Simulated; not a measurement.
# Neighbours in Cr₂CdS₄, shell by shell

Cr₂CdS₄, cubic, space group Fd3̄m (No. 227); a = 10.285 Å. This is the relaxed structure, by r²SCAN.

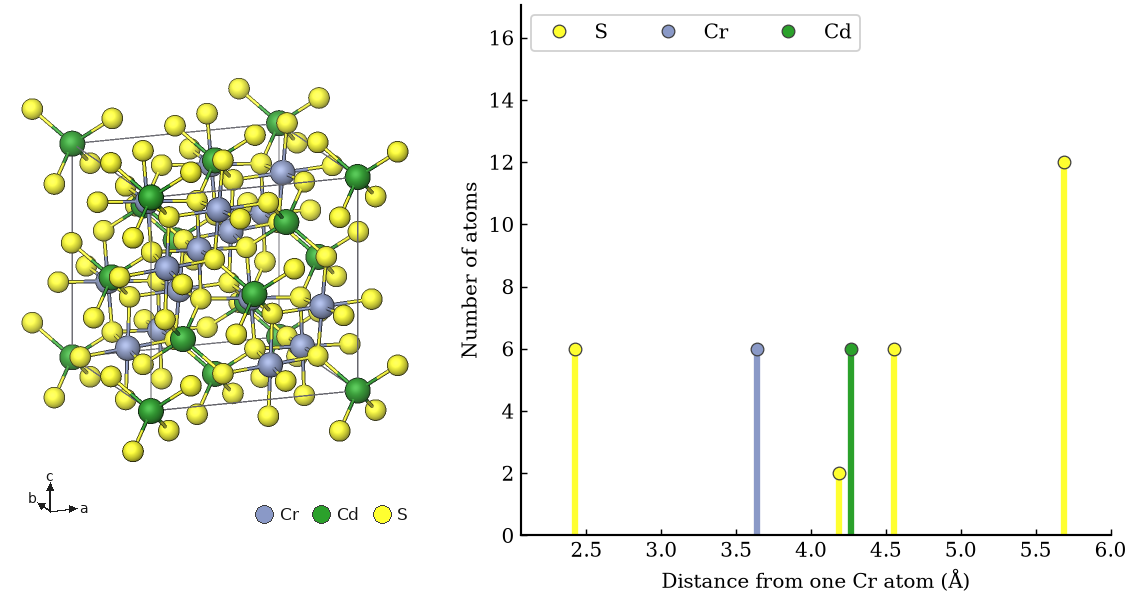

Counting outward from one Cr, the atoms come in shells: 6 S at 2.43 Å, 6 Cr at 3.64 Å, 2 S at 4.18 Å and 6 Cd at 4.26 Å. These are the distances at which a pair distribution function of the crystal peaks. The nearest other Cr atoms lie 3.64 Å away, 1.50 times as far as the first shell.

```
distance (Å)  element  atoms
       2.426        S      6
       3.636       Cr      6
       4.184        S      2
       4.264       Cd      6
       4.551        S      6
       5.686        S     12
```

Run time: 2.2 min on 4 threads of Arm Neoverse V2, shared host (cell relaxation, r2SCAN, spin-polarised, Cr2CdS4, 14 atoms, k-mesh 7×7×7, cutoff 500 eV).
